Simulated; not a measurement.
# MgSe (P6_3mc): from the cell to its phonons, part 2 of 2

Aim: the vibrations of MgSe (P6_3mc), their spectra, and whether the structure is stable.

DFT LDA, scalar-relativistic, plane waves, norm-conserving pseudopotentials.

So far. Step 3 (Tight relaxation): The largest force component left is 0.022 meV/Å and the pressure is 0.000 GPa, within the tolerances set. The cell now holds 25.34 Å³/atom. The relaxed cell has a = 4.175, c = 6.716 Å (conventional setting).

**4. Modes at Γ**

The zone centre is the only wavevector solved here; it holds the modes that light can see, as far as symmetry allows. The response to a homogeneous field gives the Born charges and the dielectric tensor, and its change with displacement the Raman tensors.

input.yaml reads:

```yaml
crystal:
  lattice:
    - [4.1747118103, 0.0, 0.0]
    - [-2.0873559051, 3.6154064812, 0.0]
    - [0.0, 0.0, 6.7164525357]
  atoms:
    - { symbol: Mg, position: [0.6666666667, 0.3333333333, 0.497725247] }
    - { symbol: Mg, position: [0.3333333333, 0.6666666667, 0.997725247] }
    - { symbol: Se, position: [0.6666666667, 0.3333333333, 0.877274753] }
    - { symbol: Se, position: [0.3333333333, 0.6666666667, 0.377274753] }
kpoints:
  mp_grid: { grid: [6, 6, 4] }
hamiltonian:
  xc: lda
  pseudopotentials: { kind: nc }
scf:
  occupations: { method: fixed }
output:
  eigenvalues: true
phonons:
  method: dfpt
  dielectric: true
  rigid_motions: translations
  raman: true
```

Command:

```console
> dft run input.yaml --threads 4 --pin off --max-ram 7168MiB --backend cpu --events-out ev --progress --plain --runs-dir out
```

What it wrote:

```text
[...]
Crystal: 4 atoms, lattice volume = 101.373 Å³
Basis set: ecut = 1170.089609 eV, 9211 PW (Γ), exchange–correlation on 96×96×160 points (8 copies of the dense FFT grid, shifted against one another)
Bands: 32, of which v1, the nominal top of the filled ones, is band 26 counted from 1 (25 counted from 0)
Symmetry: 12 space group operations
k-points: 47 of 144 (irreducible under 2 space group operations, time reversal used)
[...]
SCF iter   1: F=—  HF=-9827.277406 eV  |F-HF|=—  |Δ(HF+E_count)|=         —  Δρ=6.13e-2  dr2=2.29e0  ethr=3.10e-3  ⟨swp⟩=5.0  Hψ=5454  notcnv=0  defer=173
[...]
SCF iter  10: F=-9826.155432 eV  HF=-9826.155432 eV  |F-HF|=1.82e-12  |Δ(HF+E_count)|=  3.64e-12  Δρ=1.00e-7  dr2=7.38e-12  ethr=1.00e-12  ⟨swp⟩=7.0  Hψ=7168  notcnv=0
SCF 1 converged in 10 iterations: F = -9826.155432 eV  dr2 = 7.38e-12
DFPT response loops at Γ: preconditioner auto → Resta (q_TF=auto, 2.441 Å⁻¹)  ε∞=4.9 (no band partly filled); β = 1.00, the filter's whole step (`scf.mixing.beta` (0.50) is not read by the response loops at its default; to damp them type it under 1.00, their step now; it binds the ground state too); Broyden in place of MSR1
── the response to a field inside a basis, on 10×10×6 k-points: an SCF that follows is theirs, and a resumed run solves both again ──
Bands: 27, of which v1, the nominal top of the filled ones, is band 26 counted from 1 (25 counted from 0)
k-points: 90
[...]
Eigensolver: Dense (90 Hₖ)
SCF iter   1: F=—  HF=-9826.131513 eV  |F-HF|=—  |Δ(HF+E_count)|=         —  Δρ=1.77e-4  dr2=3.85e-6  ethr=1.00e-1
[...]
SCF iter   5: F=-9826.131514 eV  HF=-9826.131514 eV  |F-HF|=1.82e-12  |Δ(HF+E_count)|=  3.53e-10  Δρ=2.64e-7  dr2=7.41e-11  ethr=2.12e-12
SCF 1 converged in 5 iterations: F = -9826.131514 eV  dr2 = 7.41e-11
[...]
WARN: field response: ε∞ stands inside a basis, on 10×10×6 points; the force constants stand on the 6×6×4 k-mesh, whose period is 11.37 times the interband length at k = (0.0000, 0.0000, 0.0000), direct gap 2.530 eV, under 14: take them and everything formed from them as unconverged, and compare with a denser kpoints.mp_grid
SCF converged after 10 iterations
Free energy (F): -9826.155432 eV
[...]
Internal energy: -9826.155432 eV  (E = F + TS)
E sigma→0 (E₀):  -9826.155432 eV
Fermi energy:    4.594952 eV
[...]
--- Band table (eV; the first three rows and the last of 47) ---
  k-point 0: bands = [... 22 lower, 4.0359, 4.5043, 4.5043, 4.5950, 7.1250, 8.3854, 11.3117, 11.3117, ... 2 higher]
  k-point 1: bands = [... 22 lower, 4.0999, 4.0999, 4.4308, 4.4308, 7.9373, 8.5307, 11.3002, 11.3002, ... 2 higher]
  k-point 2: bands = [... 22 lower, 4.2605, 4.2605, 4.2605, 4.2605, 8.6760, 8.6760, 11.5083, 11.5083, ... 2 higher]
  k-point 46: bands = [... 22 lower, 2.7501, 3.1767, 3.4649, 3.9499, 8.9912, 9.8190, 10.2316, 10.9413, ... 2 higher]
--- Phonons (Γ-DFPT): 4 representative perturbations + reference, on 47 of 144 k-points (Σ response iterations 16) ---
  k mesh reduced under 2 symmetry operations, with k and −k counted as one. Each operation leaves every solved perturbation unchanged. A smaller set is not considered because the run solves the response to a homogeneous field
  ASR residual: 1.118e-4 → 0.000e0 eV/Å²; symmetrization residual: 3.545e-5 eV/Å²
  ASR residual per site (eV/Å²): 1.12e-4 1.12e-4 7.25e-5 7.25e-5
  Γ frequencies (cm⁻¹): 0.00 0.00 0.00 54.24 54.24 162.99 268.62 277.22 277.22 281.34 281.34 296.77
  ε∞ (high-frequency dielectric tensor):
        4.750460    -0.000000     0.000000
       -0.000000     4.750460    -0.000000
        0.000000    -0.000000     4.888306
  ε⁰ (static dielectric tensor: ions relaxed, cell fixed):
        7.032249    -0.000000     0.000000
       -0.000000     7.032249    -0.000000
        0.000000    -0.000000     7.624693
  ε⁰ − ε∞ (ionic part):
        2.281789    -0.000000     0.000000
       -0.000000     2.281789    -0.000000
        0.000000    -0.000000     2.736387
  softest optical mode at Γ: 54.24 cm⁻¹; the repairs (sum rule, projections) moved no ω² at Γ by more than (2.45 cm⁻¹)²
  Born effective charges Z* (e; rows j = field, columns β = displacement):
    site 0:
         1.85943   -0.00000    0.00000
        -0.00000    1.85943    0.00000
         0.00000    0.00000    1.94420
    site 1:
         1.85943   -0.00000    0.00000
        -0.00000    1.85943   -0.00000
        -0.00000   -0.00000    1.94420
    site 2:
        -1.85943    0.00000   -0.00000
        -0.00000   -1.85943   -0.00000
        -0.00000    0.00000   -1.94420
    site 3:
        -1.85943    0.00000   -0.00000
         0.00000   -1.85943   -0.00000
        -0.00000   -0.00000   -1.94420
  Z* charge neutrality: 2.184e-3 e pre-enforcement
  solved inside a basis spanned on kpoints, on 10×10×6 k-points transformed towards the longest dipole: ε∞ is read to err by 1.3e-2, Z* by 1.7e-2 e (field_mesh: kpoints solves on kpoints); Z* is corrected for what the basis lacks
  Raman tensors (in the event stream and the table raman_tensors.tsv): an entry may err by 6.0e-1 Å², one of the second-order susceptibility by 8.4e-1 pm/V (basis, points and sum rule); their sum over the sites missed zero by 1.579e-4 Å² ahead of its enforcement
  optical modes at Γ without the LO–TO term, one row a degenerate level:
      ω (cm⁻¹)  modes    IR ((D/Å)²/amu)  static Raman (Å⁴/amu)  depolarisation
         54.24      2             0.0000                 0.1680           0.750
        162.99      1             0.0000                 0.0000               —
        268.62      1             9.3845                16.3107           0.683
        277.22      2             0.0000                 5.3853           0.750
        281.34      2            17.1680                 5.4896           0.750
        296.77      1             0.0000                 0.0000               —
  optical modes at Γ + LO–TO along q̂ = [1.0000, 0.0000, 0.0000]:
      ω (cm⁻¹)  modes    IR ((D/Å)²/amu)  static Raman (Å⁴/amu)  depolarisation
         54.24      2             0.0000                 0.1680           0.750
        162.99      1             0.0000                 0.0000               —
        268.62      1             9.3845                16.3107           0.683
        277.22      2             0.0000                 5.3853           0.750
        281.34      1             8.5840                 2.7448           0.750
        296.77      1             0.0000                 0.0000               —
        342.30      1             8.5840                 6.1058           0.750
  optical modes at Γ + LO–TO along q̂ = [0.0000, 1.0000, 0.0000]:
      ω (cm⁻¹)  modes    IR ((D/Å)²/amu)  static Raman (Å⁴/amu)  depolarisation
         54.24      2             0.0000                 0.1680           0.750
        162.99      1             0.0000                 0.0000               —
        268.62      1             9.3845                16.3107           0.683
        277.22      2             0.0000                 5.3853           0.750
        281.34      1             8.5840                 2.7448           0.750
        296.77      1             0.0000                 0.0000               —
        342.30      1             8.5840                 6.1058           0.750
  optical modes at Γ + LO–TO along q̂ = [0.0000, 0.0000, 1.0000]:
      ω (cm⁻¹)  modes    IR ((D/Å)²/amu)  static Raman (Å⁴/amu)  depolarisation
         54.24      2             0.0000                 0.1680           0.750
        162.99      1             0.0000                 0.0000               —
        277.22      2             0.0000                 5.3853           0.750
        281.34      2            17.1680                 5.4896           0.750
        296.77      1             0.0000                 0.0000               —
        335.48      1             9.3845                24.1376           0.735
```

The job ended after 30 min (4 threads of Arm Neoverse N1, shared host; peak memory 2.9 GiB; 1.8 h of CPU time).

This step gave:

```
sum-rule residual before enforcement                    : 1.12e-4 eV/Å²
miss of the charge sum rule                             : 0.002184 e
estimated error of the dielectric tensor                : 0.01336
estimated error of the Born charges                     : 0.01726 e
point group                                             : 6mm
highest optical mode at the zone centre (no LO-TO term) : 296.8 cm⁻¹
lowest optical zone-centre mode                         : 54.24 cm⁻¹
mean high-frequency dielectric constant                 : 4.796
largest Born charge (third of the trace)                : 1.888 e
mean static dielectric constant                         : 7.230
top of the zone-centre spectrum with the field          : 342.3 cm⁻¹
```

Without the LO-TO term. Patterns of degenerate modes are one choice out of their space. Modes at Γ, with each element's share of the kinetic energy:

```csv
mode,frequency (cm⁻¹),symmetry,Mg %,Se %
1,0.0,acoustic,24,76
2,0.0,acoustic,24,76
3,0.0,acoustic,24,76
4,54.2,E2,23,77
5,54.2,E2,23,77
6,163.0,B1,4,96
7,268.6,A1,76,24
8,277.2,E2,77,23
9,277.2,E2,77,23
10,281.3,E1,76,24
11,281.3,E1,76,24
12,296.8,B1,96,4
```

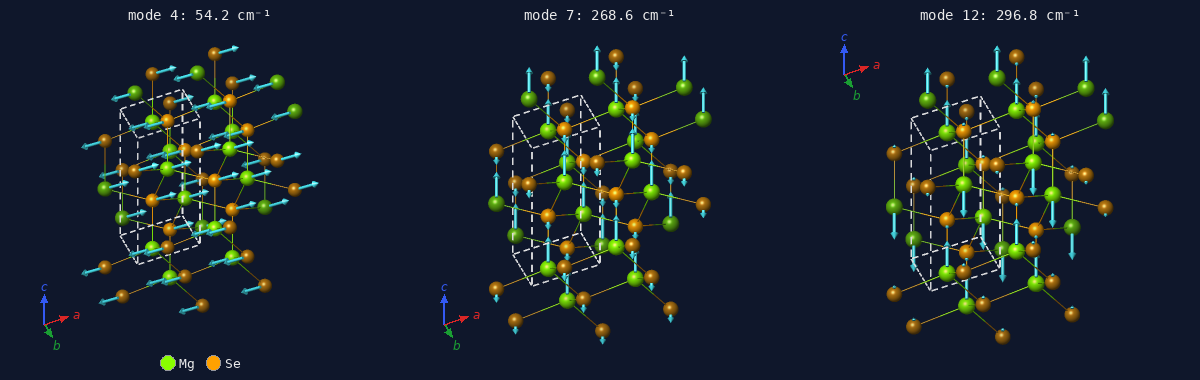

Displacement patterns of modes 4, 7 and 12 at Γ; arrows are exaggerated. 2×2×1 cells are drawn. Some periodic images of atoms are drawn too.

Optical modes at the zone centre, without and with the macroscopic field of the longitudinal modes; each column is sorted by frequency, so a row need not hold one and the same mode. Modes with and without the field, by row:

```csv
rank among optical modes,no field (cm⁻¹),"q along (1, 0, 0) (cm⁻¹)","q along (0, 0, 1) (cm⁻¹)"
1,54.2,54.2,54.2
2,54.2,54.2,54.2
3,163,163,163
4,268.6,268.6,277.2
5,277.2,277.2,277.2
6,277.2,277.2,281.3
7,281.3,281.3,281.3
8,281.3,296.8,296.8
9,296.8,342.3,335.5
```

Born charge (rows field, columns displacement) (e), principal values of the symmetric part by kind of site:

```csv
atom,atoms with these values,low,middle,high,mean
Mg1,2,1.86,1.86,1.94,1.89
Se3,2,-1.94,-1.86,-1.86,-1.89
```

In full for Mg1:

```
1.86 0.00 0.00
0.00 1.86 0.00
0.00 0.00 1.94
```

High-frequency dielectric tensor:

```
4.75 0.00 0.00
0.00 4.75 0.00
0.00 0.00 4.89
```

Static dielectric tensor (ions relaxed, fixed cell):

```
7.03 0.00 0.00
0.00 7.03 0.00
0.00 0.00 7.62
```

Transverse modes. Infrared lines, with heights relative to the strongest:

```csv
position (cm⁻¹),label,relative intensity
54,E2,0.0
163,B1,0.0
269,A1,55
277,E2,0.0
281,E1,100
297,B1,0.0
```

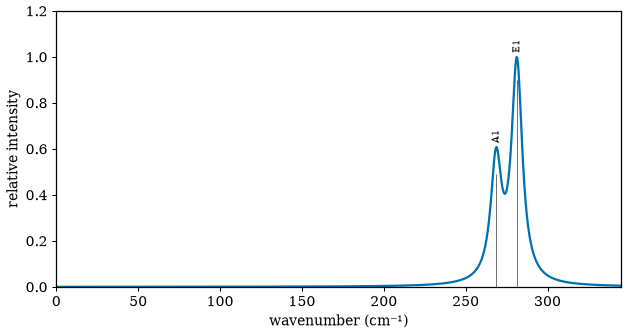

The infrared spectrum, broadened with Lorentzians of width 8 cm⁻¹; bars mark the lines.

Activity x (w_L - w)^4 (n + 1)/w, 532 nm, 300 K; modes without the macroscopic field alone. Raman lines, with heights relative to the strongest:

```csv
position (cm⁻¹),label,relative intensity
54,E2,17
163,B1,0.0
269,A1,100
277,E2,31
281,E1,31
297,B1,0.0
```

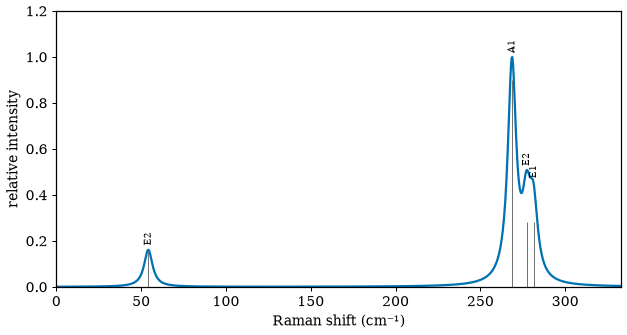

The Raman spectrum, broadened with Lorentzians of width 6 cm⁻¹; bars mark the lines.

Static second-order susceptibility (pm/V), twice the coefficient d of second-harmonic generation. Second order susceptibility, by row:

```csv
field along,xx,yy,zz,yz,xz,xy
x,0,0,0,0,-4.8,0
y,0,0,0,-4.8,0,0
z,-4.8,-4.8,4.8,0,0,0
```

Before it was imposed, the acoustic sum rule was missed by 1.1e-4 eV/Å² and the charge sum rule by 0.0022 e. Small misses are needed for a sound result but don't prove that mesh and cutoff are converged. The lowest optical mode is real, 54.2 cm⁻¹.

The log warns of the k mesh: “the force constants stand on the 6×6×4 k-mesh, whose period is 11.37 times the interband length at k = (0.0000, 0.0000, 0.0000), direct gap 2.530 eV, under 14: take them and everything formed from them as unconverged”.

**5. Another isotope, element Mg, natural mass 24.305 amu**

An isotope changes the mass and not the force constants, so no new electronic calculation is needed; the shifts show which modes move this element.

The same force constants with the mass of Mg changed from 24.305 to 25.983 u (phonopy, no LO-TO term). Both lists are sorted by frequency; levels can cross, so a row need not hold one and the same mode. Modes under 3 cm⁻¹ are left out. Isotope shifts, by row:

```csv
q,rank,natural mass (cm⁻¹),changed mass (cm⁻¹)
0 0 0,4,54.24,53.82
0 0 0,5,54.24,53.82
0 0 0,6,163,162.8
0 0 0,7,268.6,261.9
0 0 0,8,277.2,270.2
0 0 0,9,277.2,270.2
0 0 0,10,281.3,274.3
0 0 0,11,281.3,274.3
0 0 0,12,296.8,287.4
```

A mode of this element alone would shift by -3.28 %. The highest zone-centre frequency without the field goes from 296.8 to 287.4 cm⁻¹ (-3.1 %). The product of the frequency ratios over all optical modes at Γ is 0.839; the product rule, (m/m′)^(3k/2) (M′/M)^(3/2) with k = 2 such atoms and M the mass of the cell, gives 0.839.

**6. Isotope substitution, element Se, natural mass 78.971 amu**

The same for Se, from 78.97 to 81.92 u.

A mode of this element alone would shift by -1.81 %. The highest zone-centre frequency without the field goes from 296.8 to 296.6 cm⁻¹ (-0.1 %). The product of the frequency ratios over all optical modes at Γ is 0.935; the product rule, (m/m′)^(3k/2) (M′/M)^(3/2) with k = 2 such atoms and M the mass of the cell, gives 0.935.

**7. Summary of results**

```yaml
space_group_after_relaxation_within_0p01_a: P6_3mc
volume_per_atom: 25.3 Å³
gap_on_the_k_mesh: 2.53 eV
highest_optical_mode_at_the_zone_centre_no_lo_to_term: 297 cm⁻¹
top_of_the_zone_centre_spectrum_with_the_field: 342 cm⁻¹
lowest_optical_zone_centre_mode: 54.2 cm⁻¹
mean_high_frequency_dielectric_constant: 4.80
mean_static_dielectric_constant: 7.23
largest_born_charge_third_of_the_trace: 1.89 e
imaginary_modes_at_gamma_the_only_wavevector_solved: none
```

In words: The structure is stable against zone-centre distortions, since no mode there is imaginary; other wavevectors were not solved, so zone-boundary instabilities are untested. Without the field, the optical modes at Γ span 54 to 297 cm⁻¹. No dispersion was computed. The highest mode in this list at Γ, 296.8 cm⁻¹, is mostly motion of Mg (96 % of the kinetic energy). With the macroscopic field of the longitudinal modes the top of the zone-centre spectrum lies at 342 cm⁻¹, against 297 cm⁻¹ without it. Lattice motion raises the mean dielectric constant from 4.796 to 7.230. The strongest infrared line is at 281 cm⁻¹. Averaged over orientations, the strongest Raman line at 532 nm and 300 K is at 269 cm⁻¹, among the modes without the field; their longitudinal partners can be Raman active too. With the field response the log warns that the k mesh is coarse for the force constants too, so the frequencies may not be converged. These are harmonic frequencies at zero temperature: anharmonic shifts, linewidths and thermal expansion are left out.

[Logs are printed without paths, hosts, clocks, repeated set-up lines and the standing remarks that a program may print on its own settings, such as how far it seeks lower states.]

[Hosts, paths, dates, database ids (printed as entryN), source tags and the programs' standing remarks are cut or masked in the printed files.]
